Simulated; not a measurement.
Single-point calculation, with input and output: C₂H₉InN

The run: single-point calculation of C₂H₉InN, multiplicity 2. Method and program: UKS PBE-D4/def2-TZVPD.

The geometry comes from this level: PBE0-D4/def2-SVPD.

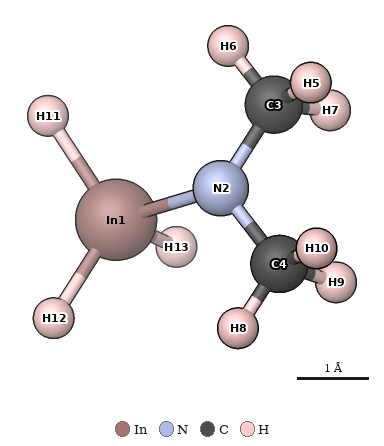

Fig. 1: The structure as given in the input (ball-and-stick view, seen at a tilt; atoms are numbered from 1 in the order of the input). Sticks mark near contacts. Bond lengths as drawn: C–H 1.10 to 1.12 Å, C–N 1.43 Å, H–In 1.78 to 1.79 Å and In–N 2.17 Å.

The input:
```yaml
crystal:
  periodic: [false, false, false]
  atoms:
    - {symbol: In, position_ang: [0.002530, 0.002797, -1.905154]}
    - {symbol: N, position_ang: [0.206293, 0.368730, 0.221452]}
    - {symbol: C, position_ang: [1.055319, -0.521313, 0.941820]}
    - {symbol: C, position_ang: [-0.997732, 0.625810, 0.939894]}
    - {symbol: H, position_ang: [1.338785, -0.109752, 1.940729]}
    - {symbol: H, position_ang: [1.991962, -0.705412, 0.390018]}
    - {symbol: H, position_ang: [0.600442, -1.525684, 1.151721]}
    - {symbol: H, position_ang: [-1.644537, 1.326954, 0.386908]}
    - {symbol: H, position_ang: [-1.615145, -0.287825, 1.149061]}
    - {symbol: H, position_ang: [-0.797243, 1.083290, 1.938925]}
    - {symbol: H, position_ang: [1.668211, -0.097062, -2.519777]}
    - {symbol: H, position_ang: [-0.930223, 1.383087, -2.527135]}
    - {symbol: H, position_ang: [-0.878661, -1.543630, -2.108453]}
basis:
  gaussian: {orbitals: def2-TZVPD, initial_orbitals: start.molden}
magnetization: {spin_polarized: true, initial_magnetization: 1}
hamiltonian: {xc: pbe, dispersion: d4}
scf: {omitted_lower_state_checks: [starts]}
output: {orbitals: {seedname: orbitals}}
```

Run on 4 threads of Arm Neoverse V1, 95 GiB of memory available, shared host.

Launched with:
```bash
dft run in.yaml --threads 4 --pin off --events-out ev --progress --plain --max-ram 3916MiB
```

Output:
```
Functional definition: PBE
  name "PBE"
  cite "Perdew, Burke & Ernzerhof, Phys. Rev. Lett. 77, 3865 (1996) doi:10.1103/PhysRevLett.77.3865"
  parent pbe
  parameter kappa = 0.804
  parameter beta = 0.06672455060314922
  exchange = pbe_x(kappa = kappa, mu = beta*pi^2/3)
  correlation = pbe_c(beta = beta)
these checks for a lower state are left out or cut short: starts
1417 factors; their error is unknown
mean field evaluation 1: about -8878.2374 eV, gradient 6.1e0 eV
mean field evaluation 2: about -8878.4002 eV, gradient 4.7e-1 eV
mean field evaluation 4: about -8878.3610 eV, gradient 3.6e-1 eV
mean field evaluation 8: about -8878.3614 eV, gradient 8.1e-5 eV
mean field -8878.36138637 eV, -326.2737629798 hartree, gradient 7.8e-6 eV, S^2 0.754809; 0 other end points of the search recorded, 0 dependent functions left out
reference -8878.36146068 eV, -326.2737657106 hartree; 25, 24 occupied and 223, 224 virtual orbitals, 1417 factors
Total energy: -8878.61543670 eV, -326.2830991570 hartree
Checks for a lower state left out: starts
```

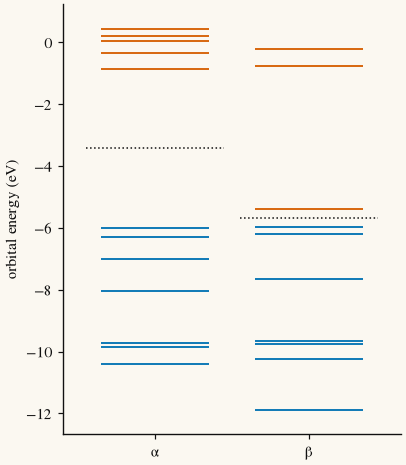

Fig. 2: Orbital energies near the frontier for α and β spins; the dotted line parts filled from empty levels, and levels within 0.02 eV of each other stand side by side. α: highest filled −5.99 eV, lowest empty −0.85 eV, 5.14 eV apart; β: highest filled −5.98 eV, lowest empty −5.39 eV, 0.59 eV apart.

Key numbers:

| quantity | value |
| --- | --- |
| outcome | converged |
| total energy | −8878.6154 eV |
| mean-field energy | −8878.3615 eV |
| dispersion energy | −0.2540 eV |
| ⟨S²⟩ | 0.755 |
| SCF solution under orbital rotations | stable |
| HOMO (either spin) | −5.98 eV |
| LUMO (either spin) | −5.39 eV |
| wall time | 7 s (CPU time 26 s) |
| peak memory | 0.41 GiB |
